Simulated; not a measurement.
# P on the O site in Al₂O₃: how the atoms around it move

P on the O site in Al₂O₃, a crystal with space group R3̄c: neutral, in a supercell of 80 atoms whose total spin moment was set to 1 μB. The atoms were relaxed with PBEsol.

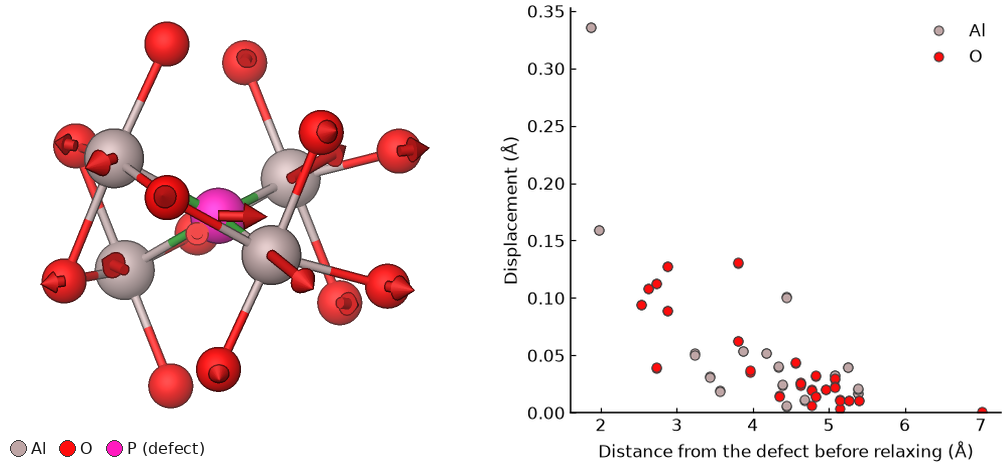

Left: the surroundings of the defect before relaxing, with arrows 4 times as long as the displacements. Right: how far each other atom moves.

The nearest neighbours of the P atom are four Al. Their distance from it grows from 1.92 to 2.17 Å on average. P itself leaves the site's centre by 0.18 Å. The largest displacement of another atom is 0.34 Å; beyond 4.8 Å, half the shortest distance between a defect and its periodic image, no atom moves by more than 0.04 Å.

Cost of the run (relaxation of atoms, PBEsol, spin-polarised, Al32PO47, 80 atoms, k-mesh 1×1×1, cutoff 420 eV): 3 min of wall time on 4 threads of Arm Neoverse N1, shared host.
